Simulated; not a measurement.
# BH₃O (triplet): correlated methods under varied settings at distance B1–H4 along a hydrogen transfer = 1.366 Å

What do other methods and options give for BH₃O (triplet) at this geometry, and how long do they take?

The runs use an electronic-structure code, Gaussian basis; the settings change from run to run.

17 further runs of the same task are left out: 8 for a known fault of the program, 1 for a mislabelled method, 8 that didn't finish.

### 1 The geometry

The geometry derives from fragments relaxed apart (PBE0/def2-TZVP) and kept rigid, so it is no stationary point. A hydrogen atom is moved between rigid fragments.

5 atoms, charge 0, spin multiplicity 3.

Atoms are counted from 1 here; the program's logs count them from 0.

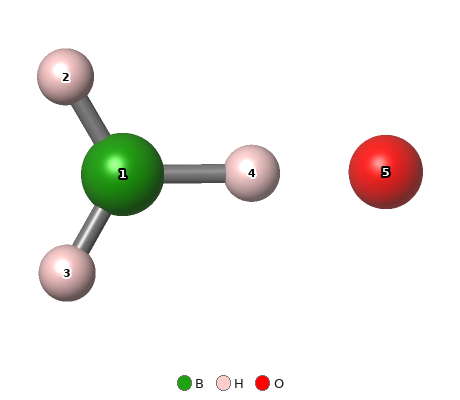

The geometry (boron green, hydrogen pink, oxygen red); atoms are numbered from 1 in the order of the file.

Coordinates:

```xyz
5
BH3O
B    -1.5015    0.0000    0.0000
H    -2.0982    1.0336    0.0000
H    -2.0982   -1.0336    0.0000
H    -0.1355    0.0000    0.0000
O     1.2875    0.0000    0.0000
```

### 2 CISDTQ/STO-3G

Contents of in.yaml:

```yaml
crystal:
  periodic: [false, false, false]
  atoms:
    - {symbol: B, position_ang: [-1.501505, 0.000000, 0.000000]}
    - {symbol: H, position_ang: [-2.098238, 1.033571, 0.000000]}
    - {symbol: H, position_ang: [-2.098238, -1.033571, 0.000000]}
    - {symbol: H, position_ang: [-0.135505, 0.000000, 0.000000]}
    - {symbol: O, position_ang: [1.287495, 0.000000, 0.000000]}
basis:
  gaussian: {orbitals: STO-3G}
magnetization: {spin_polarized: false, initial_magnetization: 2}
correlation: {active_space: {ras: {orbitals: [7, 2, 4], electrons: 16, max_holes: 4, max_particles: 4}, fixed_orbitals: true}}
accuracy: high
```

The run is started by

```bash
dft run in.yaml --threads 1 --pin off --events-out ev --progress --plain --max-ram 2393MiB
```

What it wrote:

```text
Functional definition: HF
  name "HF"
  cite "Fock, Z. Phys. 61, 126 (1930) doi:10.1007/BF01340294"
  parent pbe
  exchange = exact_x
  correlation = 0
200 factors; integrals over basis functions are off by at most 3.0e-8 eV
mean field evaluation 1: about -2712.2659 eV, gradient 1.6e1 eV
mean field evaluation 2: about -2712.3046 eV, gradient 1.6e1 eV
mean field evaluation 4: about -2716.0596 eV, gradient 3.4e0 eV
mean field evaluation 8: about -2716.2565 eV, gradient 7.0e-4 eV
mean field evaluation 16: about -2710.3830 eV, gradient 1.8e-1 eV
mean field evaluation 32: about -2715.9259 eV, gradient 3.0e-2 eV
mean field evaluation 64: about -2716.2460 eV, gradient 2.8e-2 eV
mean field evaluation 96: about -2716.2557 eV, gradient 2.6e-2 eV
mean field evaluation 128: about -2715.9308 eV, gradient 2.7e-1 eV
mean field -2716.25649342 eV, -99.8205849883 hartree, gradient 2.5e-8 eV, S^2 2.000000; 17 other end points of the search recorded, 0 dependent functions left out
reference -2716.25649342 eV, -99.8205849883 hartree; 9, 7 occupied and 4, 6 virtual orbitals, 200 factors
state -2718.01416521 eV, -99.8851782351 hartree
Total energy: -2718.01416521 eV, -99.8851782351 hartree
```

Run time: 1.9 s. Hardware: 1 thread of Arm Neoverse V1, shared host.

From the report: 77,818 determinants.

### 3 CCSD(T) on UHF/6-31G

in.yaml: that of step 2 with these lines changed.

```diff
@@ -9,5 +9,4 @@
 basis:
-  gaussian: {orbitals: STO-3G}
-magnetization: {spin_polarized: false, initial_magnetization: 2}
-correlation: {active_space: {ras: {orbitals: [7, 2, 4], electrons: 16, max_holes: 4, max_particles: 4}, fixed_orbitals: true}}
-accuracy: high
+  gaussian: {orbitals: 6-31G}
+magnetization: {spin_polarized: true, initial_magnetization: 2}
+correlation: {method: ccsd_t, electrons: outside_noble_gas}
```

Same command.

What it wrote:

```text
Functional definition: HF
  name "HF"
  cite "Fock, Z. Phys. 61, 126 (1930) doi:10.1007/BF01340294"
  parent pbe
  exchange = exact_x
  correlation = 0
297 factors; integrals over basis functions are off by at most 3.0e-4 eV
mean field evaluation 1: about -2749.0220 eV, gradient 1.3e1 eV
mean field evaluation 2: about -2749.0203 eV, gradient 1.3e1 eV
mean field evaluation 4: about -2751.1595 eV, gradient 3.3e0 eV
mean field evaluation 8: about -2751.4634 eV, gradient 2.4e-1 eV
mean field evaluation 16: about -2750.7493 eV, gradient 8.1e0 eV
mean field evaluation 32: about -2751.4651 eV, gradient 2.0e-6 eV
mean field evaluation 64: about -2750.6761 eV, gradient 5.5e-1 eV
mean field evaluation 96: about -2751.3777 eV, gradient 1.1e0 eV
mean field evaluation 128: about -2751.4567 eV, gradient 2.3e-2 eV
mean field evaluation 160: about -2747.2033 eV, gradient 2.5e-3 eV
mean field evaluation 192: about -2750.5316 eV, gradient 3.5e0 eV
mean field evaluation 224: about -2751.4496 eV, gradient 5.1e-1 eV
mean field evaluation 256: about -2737.8618 eV, gradient 2.2e1 eV
mean field evaluation 288: about -2745.2579 eV, gradient 1.6e-1 eV
mean field evaluation 320: about -2751.4567 eV, gradient 7.4e-3 eV
mean field evaluation 352: about -2751.4567 eV, gradient 9.8e-6 eV
mean field -2751.46505113 eV, -101.1144756192 hartree, gradient 1.7e-6 eV, S^2 2.024306; 13 other end points of the search recorded, 0 dependent functions left out
determinant -2751.46505113 eV, -101.1144756192 hartree, with singles and doubles -2755.37464174 eV, -101.2581504239 hartree
determinant -2751.45671487 eV, -101.1141692672 hartree, with singles and doubles -2755.36724913 eV, -101.2578787507 hartree
determinant -2750.61567376 eV, -101.0832615765 hartree, with singles and doubles -2754.23946643 eV, -101.2164335009 hartree
determinant -2751.46505113 eV, -101.1144756192 hartree, with singles and doubles -2755.37583851 eV, -101.2581944043 hartree
determinant -2751.45671487 eV, -101.1141692672 hartree, with singles and doubles -2755.36784875 eV, -101.2579007863 hartree
2 core orbitals not correlated: weight in the atoms' cores, before any rotation towards them, 1.000 or more for the frozen orbitals, at most 0.000 for the correlated occupied ones
reference -2751.46505113 eV, -101.1144756192 hartree; 7, 5 occupied and 15, 17 virtual orbitals, 297 factors
second order -3.13308014 eV of doubles, -0.00000000 eV of singles
cycle   1  -3.91078176 eV  change    5.6e-6 eV  update   4.7e-6
perturbative correction -0.05090415 eV, -0.0018706931 hartree
Total energy: -2755.42673704 eV, -101.2600648910 hartree
```

It took 1.1 s on 1 thread of Arm Neoverse V1, shared host.

From the report: ⟨S²⟩ of the determinant 2.024 (pure triplet: 2.00); correlation -3.9617 eV; T1 0.020; largest double amplitude 0.05.

### 4 CASSCF(4,4)/STO-3G

in.yaml: that of step 3 with these lines changed.

```diff
@@ -9,4 +9,5 @@
 basis:
-  gaussian: {orbitals: 6-31G}
-magnetization: {spin_polarized: true, initial_magnetization: 2}
-correlation: {method: ccsd_t, electrons: outside_noble_gas}
+  gaussian: {orbitals: STO-3G}
+magnetization: {spin_polarized: false, initial_magnetization: 2}
+hamiltonian: {pseudopotentials: {relativity: scalar}}
+correlation: {active_space: {window: {electrons: 4, orbitals: 4}}}
```

Launched as before.

What it wrote:

```text
Functional definition: HF
  name "HF"
  cite "Fock, Z. Phys. 61, 126 (1930) doi:10.1007/BF01340294"
  parent pbe
  exchange = exact_x
  correlation = 0
168 factors; integrals over basis functions are off by at most 3.9e-5 eV
mean field evaluation 1: about -2713.4753 eV, gradient 1.6e1 eV
mean field evaluation 2: about -2713.5138 eV, gradient 1.6e1 eV
mean field evaluation 4: about -2717.2717 eV, gradient 3.4e0 eV
mean field evaluation 8: about -2717.4691 eV, gradient 7.0e-4 eV
mean field evaluation 16: about -2711.5728 eV, gradient 9.5e-2 eV
mean field evaluation 32: about -2717.4595 eV, gradient 1.1e-2 eV
mean field evaluation 64: about -2717.4687 eV, gradient 4.0e-3 eV
mean field evaluation 96: about -2717.4399 eV, gradient 6.9e-1 eV
mean field evaluation 128: about -2717.4317 eV, gradient 1.8e-1 eV
mean field -2717.46905695 eV, -99.8651458762 hartree, gradient 2.6e-6 eV, S^2 2.000000; 17 other end points of the search recorded, 0 dependent functions left out
reference -2717.46905695 eV, -99.8651458762 hartree; 9, 7 occupied and 4, 6 virtual orbitals, 168 factors
state -2718.08910441 eV, -99.8879322000 hartree
Total energy: -2718.08910441 eV, -99.8879322000 hartree
Relativity: scalar
```

Wall time 0.39 s (1 thread of Arm Neoverse V1, shared host).

From the report: 36 determinants; active occupations 1.97, 1.00, 1.00, 0.03.

### 5 BCCD(T) on UHF/cc-pVDZ

in.yaml: that of step 4 with these lines changed.

```diff
@@ -9,5 +9,6 @@
 basis:
-  gaussian: {orbitals: STO-3G}
-magnetization: {spin_polarized: false, initial_magnetization: 2}
-hamiltonian: {pseudopotentials: {relativity: scalar}}
-correlation: {active_space: {window: {electrons: 4, orbitals: 4}}}
+  gaussian: {orbitals: cc-pVDZ}
+magnetization: {spin_polarized: true, initial_magnetization: 2}
+correlation: {method: bccd_t, electrons: valence, diis_vectors: 2}
+accuracy: high
+output: {forces: true}
```

The command is unchanged.

What it wrote:

```text
Functional definition: HF
  name "HF"
  cite "Fock, Z. Phys. 61, 126 (1930) doi:10.1007/BF01340294"
  parent pbe
  exchange = exact_x
  correlation = 0
869 factors; integrals over basis functions are off by at most 3.3e-9 eV
mean field evaluation 1: about -2750.0725 eV, gradient 1.3e1 eV
mean field evaluation 2: about -2750.0727 eV, gradient 1.3e1 eV
mean field evaluation 4: about -2751.9852 eV, gradient 3.0e0 eV
mean field evaluation 8: about -2752.2235 eV, gradient 2.7e-1 eV
mean field evaluation 16: about -2751.6364 eV, gradient 7.1e0 eV
mean field evaluation 32: about -2752.2257 eV, gradient 4.1e-6 eV
mean field evaluation 64: about -2752.2068 eV, gradient 2.2e0 eV
mean field evaluation 96: about -2752.2226 eV, gradient 6.2e-2 eV
mean field evaluation 128: about -2752.2194 eV, gradient 1.7e-3 eV
mean field evaluation 160: about -2748.2557 eV, gradient 1.0e0 eV
mean field evaluation 192: about -2745.0301 eV, gradient 1.9e1 eV
mean field evaluation 224: about -2749.3423 eV, gradient 1.5e1 eV
mean field evaluation 256: about -2747.6697 eV, gradient 1.0e-2 eV
mean field evaluation 288: about -2745.6166 eV, gradient 6.1e0 eV
mean field evaluation 320: about -2751.3998 eV, gradient 1.0e-3 eV
mean field evaluation 352: about -2748.6780 eV, gradient 4.1e0 eV
mean field -2752.22566924 eV, -101.1424278189 hartree, gradient 1.2e-8 eV, S^2 2.026264; 13 other end points of the search recorded, 0 dependent functions left out
determinant -2752.22566924 eV, -101.1424278189 hartree, with singles and doubles -2759.01038131 eV, -101.3917613886 hartree
determinant -2752.21936204 eV, -101.1421960338 hartree, with singles and doubles -2759.00830399 eV, -101.3916850486 hartree
determinant -2751.39978261 eV, -101.1120770450 hartree, with singles and doubles -2757.97976331 eV, -101.3538868759 hartree
determinant -2752.22566924 eV, -101.1424278189 hartree, with singles and doubles -2759.01224431 eV, -101.3918298528 hartree
determinant -2752.21936204 eV, -101.1421960338 hartree, with singles and doubles -2759.00937876 eV, -101.3917245457 hartree
2 core orbitals not correlated: weight in the atoms' cores, before any rotation towards them, 1.000 or more for the frozen orbitals, at most 0.000 for the correlated occupied ones
reference -2752.22566924 eV, -101.1424278189 hartree; 7, 5 occupied and 34, 36 virtual orbitals, 869 factors
second order -5.66885187 eV of doubles, -0.00000000 eV of singles
cycle   1  -6.77709116 eV  change    9.5e-3 eV  update   6.0e-3
cycle   2  -6.77717324 eV  change   -8.2e-5 eV  update   1.8e-3
cycle   3  -6.77616247 eV  change    1.0e-3 eV  update   1.1e-3
cycle   4  -6.77604927 eV  change    1.1e-4 eV  update   6.1e-4
cycle   5  -6.77625137 eV  change   -2.0e-4 eV  update   2.8e-4
cycle   6  -6.77633389 eV  change   -8.3e-5 eV  update   1.4e-4
cycle   7  -6.77636623 eV  change   -3.2e-5 eV  update   6.1e-5
cycle   8  -6.77638642 eV  change   -2.0e-5 eV  update   2.9e-5
cycle   9  -6.77639870 eV  change   -1.2e-5 eV  update   1.7e-5
cycle  10  -6.77640267 eV  change   -4.0e-6 eV  update   1.0e-5
cycle  11  -6.77640403 eV  change   -1.4e-6 eV  update   7.1e-6
cycle  12  -6.77640443 eV  change   -4.0e-7 eV  update   4.5e-6
cycle  13  -6.77640344 eV  change    1.0e-6 eV  update   2.6e-6
cycle  14  -6.77640267 eV  change    7.7e-7 eV  update   1.8e-6
cycle  15  -6.77640207 eV  change    6.0e-7 eV  update   1.1e-6
cycle  16  -6.77640178 eV  change    2.9e-7 eV  update   7.5e-7
cycle  17  -6.77640148 eV  change    3.0e-7 eV  update   4.9e-7
cycle  18  -6.77640152 eV  change   -3.8e-8 eV  update   3.2e-7
cycle  19  -6.77640153 eV  change   -8.9e-9 eV  update   2.0e-7
cycle  20  -6.77640155 eV  change   -2.6e-8 eV  update   1.5e-7
cycle  21  -6.77640153 eV  change    1.8e-8 eV  update   9.2e-8
cycle  22  -6.77640156 eV  change   -2.8e-8 eV  update   6.2e-8
cycle  23  -6.77640159 eV  change   -3.0e-8 eV  update   4.5e-8
cycle  24  -6.77640159 eV  change   5.8e-11 eV  update   3.0e-8
cycle  25  -6.77640159 eV  change   -3.0e-9 eV  update   2.2e-8
cycle  26  -6.77640159 eV  change    6.2e-9 eV  update   6.0e-8
cycle  27  -6.77640159 eV  change    2.8e-9 eV  update   2.0e-8
cycle  28  -6.77640159 eV  change  -6.3e-10 eV  update   7.4e-9
cycle  29  -6.77640159 eV  change  -2.3e-10 eV  update   3.4e-9
cycle  30  -6.77640159 eV  change   3.1e-10 eV  update   1.8e-9
cycle  31  -6.77640159 eV  change   6.4e-11 eV  update  9.5e-10
perturbative correction -0.11209429 eV, -0.0041193892 hartree
the calculation of the forces begins
mean field evaluation 384: about -2752.2257 eV, gradient 1.2e-8 eV
Total energy: -2759.11416511 eV, -101.3955753731 hartree
Atom 0 at    -1.501505     0.000000     0.000000 Å, force     1.478053     0.000000     0.000000 eV/Å
Atom 1 at    -2.098238     1.033571     0.000000 Å, force    -0.010344     0.393684    -0.000000 eV/Å
Atom 2 at    -2.098238    -1.033571     0.000000 Å, force    -0.010344    -0.393684    -0.000000 eV/Å
Atom 3 at    -0.135505     0.000000     0.000000 Å, force    -2.040814     0.000000     0.000000 eV/Å
Atom 4 at     1.287495     0.000000     0.000000 Å, force     0.583449    -0.000000    -0.000000 eV/Å
Dipole moment:    -0.217521    -0.000000    -0.000000 e Å
```

Wall time 17 s (1 thread of Arm Neoverse V1, shared host); peak memory 0.32 GiB.

From the report: ⟨S²⟩ of the determinant 2.026 (pure triplet: 2.00); correlation -6.8885 eV; largest double amplitude 0.05.

### 6 CCSD(T) on ROHF/cc-pVDZ

in.yaml: that of step 5 with these lines changed.

```diff
@@ -9,6 +9,5 @@
 basis:
-  gaussian: {orbitals: cc-pVDZ}
-magnetization: {spin_polarized: true, initial_magnetization: 2}
-correlation: {method: bccd_t, electrons: valence, diis_vectors: 2}
+  gaussian: {orbitals: cc-pVDZ, point_charges: [{charge: -0.50, position_ang: [5.291, 0.455, 0.250]}]}
+magnetization: {spin_polarized: false, initial_magnetization: 2}
+correlation: {method: ccsd_t, electrons: outside_noble_gas}
 accuracy: high
-output: {forces: true}
```

Same command.

What it wrote:

```text
Functional definition: HF
  name "HF"
  cite "Fock, Z. Phys. 61, 126 (1930) doi:10.1007/BF01340294"
  parent pbe
  exchange = exact_x
  correlation = 0
868 factors; integrals over basis functions are off by at most 3.6e-9 eV
mean field evaluation 1: about -2749.1493 eV, gradient 1.6e1 eV
mean field evaluation 2: about -2749.1494 eV, gradient 1.6e1 eV
mean field evaluation 4: about -2751.5161 eV, gradient 4.0e0 eV
mean field evaluation 8: about -2751.9534 eV, gradient 5.8e-1 eV
mean field evaluation 16: about -2751.9562 eV, gradient 8.8e-9 eV
mean field evaluation 32: about -2751.9562 eV, gradient 1.8e-3 eV
mean field evaluation 64: about -2751.9562 eV, gradient 6.2e-4 eV
mean field evaluation 96: about -2751.9494 eV, gradient 1.6e-1 eV
mean field evaluation 128: about -2751.9557 eV, gradient 3.4e-1 eV
mean field evaluation 160: about -2747.3847 eV, gradient 3.4e0 eV
mean field evaluation 192: about -2751.2767 eV, gradient 1.8e0 eV
mean field evaluation 224: about -2739.0872 eV, gradient 9.0e0 eV
mean field evaluation 256: about -2751.2976 eV, gradient 1.2e-1 eV
mean field evaluation 288: about -2744.5013 eV, gradient 1.9e1 eV
mean field evaluation 320: about -2747.0497 eV, gradient 2.7e0 eV
mean field -2751.95621504 eV, -101.1325255597 hartree, gradient 5.9e-8 eV, S^2 2.000000; 14 other end points of the search recorded, 0 dependent functions left out
mean field evaluation 352: about -2752.1987 eV, gradient 9.9e-3 eV
mean field evaluation 384: about -2752.1916 eV, gradient 8.2e-1 eV
mean field evaluation 416: about -2752.1932 eV, gradient 3.1e-3 eV
determinant -2751.95621504 eV, -101.1325255597 hartree, with singles and doubles -2758.95914987 eV, -101.3898786680 hartree
determinant -2751.94960123 eV, -101.1322825068 hartree, with singles and doubles -2758.95757528 eV, -101.3898208029 hartree
determinant -2751.29719770 eV, -101.1083071194 hartree, with singles and doubles -2758.02823428 eV, -101.3556681512 hartree
determinant -2751.95621504 eV, -101.1325255597 hartree, with singles and doubles -2758.96114818 eV, -101.3899521046 hartree
determinant -2751.94960123 eV, -101.1322825068 hartree, with singles and doubles -2758.95869044 eV, -101.3898617842 hartree
2 core orbitals not correlated: weight in the atoms' cores, before any rotation towards them, 1.000 or more for the frozen orbitals, at most 0.000 for the correlated occupied ones
reference -2751.95621504 eV, -101.1325255597 hartree; 7, 5 occupied and 34, 36 virtual orbitals, 868 factors
second order -5.72369138 eV of doubles, -0.13888369 eV of singles
cycle   1  -7.00493415 eV  change   -1.0e-6 eV  update   7.9e-6
cycle   2  -7.00493495 eV  change   -8.0e-7 eV  update   7.8e-6
cycle   3  -7.00493569 eV  change   -7.4e-7 eV  update   7.7e-6
cycle   4  -7.00493522 eV  change    4.6e-7 eV  update   7.7e-6
cycle   5  -7.00493500 eV  change    2.2e-7 eV  update   7.6e-6
cycle   6  -7.00493479 eV  change    2.1e-7 eV  update   7.6e-6
cycle   7  -7.00493396 eV  change    8.3e-7 eV  update   7.6e-6
cycle   8  -7.00493424 eV  change   -2.8e-7 eV  update   7.5e-6
cycle   9  -7.00493483 eV  change   -5.9e-7 eV  update   7.5e-6
cycle  10  -7.00493503 eV  change   -2.0e-7 eV  update   7.4e-6
cycle  11  -7.00493551 eV  change   -4.7e-7 eV  update   7.3e-6
cycle  12  -7.00493726 eV  change   -1.8e-6 eV  update   7.2e-6
cycle  13  -7.00494273 eV  change   -5.5e-6 eV  update   6.7e-6
cycle  14  -7.00494422 eV  change   -1.5e-6 eV  update   4.8e-6
cycle  15  -7.00494058 eV  change    3.6e-6 eV  update   2.7e-6
cycle  16  -7.00493909 eV  change    1.5e-6 eV  update   1.3e-6
cycle  17  -7.00493880 eV  change    2.8e-7 eV  update   5.5e-7
cycle  18  -7.00493852 eV  change    2.8e-7 eV  update   3.0e-7
cycle  19  -7.00493852 eV  change  -8.5e-10 eV  update   1.9e-7
cycle  20  -7.00493847 eV  change    5.6e-8 eV  update   1.5e-7
cycle  21  -7.00493843 eV  change    3.4e-8 eV  update   1.3e-7
cycle  22  -7.00493849 eV  change   -5.7e-8 eV  update   1.1e-7
cycle  23  -7.00493853 eV  change   -3.5e-8 eV  update   8.2e-8
cycle  24  -7.00493852 eV  change    5.1e-9 eV  update   5.7e-8
cycle  25  -7.00493849 eV  change    3.5e-8 eV  update   4.5e-8
cycle  26  -7.00493845 eV  change    3.6e-8 eV  update   3.2e-8
cycle  27  -7.00493844 eV  change    8.7e-9 eV  update   2.3e-8
cycle  28  -7.00493844 eV  change    3.1e-9 eV  update   1.9e-8
cycle  29  -7.00493844 eV  change    2.4e-9 eV  update   1.7e-8
cycle  30  -7.00493843 eV  change    3.8e-9 eV  update   1.5e-8
cycle  31  -7.00493843 eV  change    2.1e-9 eV  update   9.9e-9
cycle  32  -7.00493843 eV  change   -3.8e-9 eV  update   5.3e-9
cycle  33  -7.00493844 eV  change   -3.6e-9 eV  update   3.2e-9
cycle  34  -7.00493844 eV  change   -1.7e-9 eV  update   1.9e-9
cycle  35  -7.00493844 eV  change  -2.0e-10 eV  update   1.3e-9
perturbative correction -0.10594438 eV, -0.0038933840 hartree
Total energy: -2759.06709785 eV, -101.3938456832 hartree
```

Wall time 11 s (1 thread of Arm Neoverse V1, shared host).

From the report: correlation -7.1109 eV; T1 0.031; largest double amplitude 0.05.

(Continued in part 2 of 2.)
